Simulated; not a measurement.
# Real and imaginary parts of ε for CsI

CsI (space group Pm3̄m, No. 221); a = 4.504 Å. The run used PBEsol, for independent particles, on a mesh of 8 × 8 × 8 k-points with the bands interpolated in between, with Gaussian lines of 0.17 eV full width.

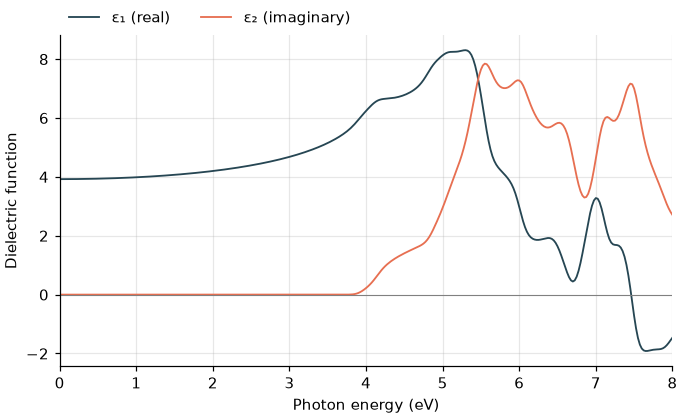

With the ions held still, the dielectric constant at zero frequency is 3.92; its root, 1.98, is the refractive index between the lattice vibrations and the gap. ε₂ is largest at 5.5 eV, where it reaches 7.85, with a further clear peak at 7.5 eV. ε₁ turns negative at 7.5 eV. The smallest vertical gap is 3.93 eV.

Excitons are missing, so measured absorption is stronger near its onset. Local fields are left out too. The gap of PBEsol is as a rule too small: direct transitions that show just above it here may need more energy in the real crystal. Spin–orbit coupling, sizeable for I, isn't included.

Unless a measurement is named, the values are calculated.

Run time: 12 s on 4 threads of Arm Neoverse V1, shared host (SCF, optical response and bands, PBEsol, CsI, 2 atoms, k-mesh 5×5×5, cutoff 420 eV, dense mesh 8×8×8).
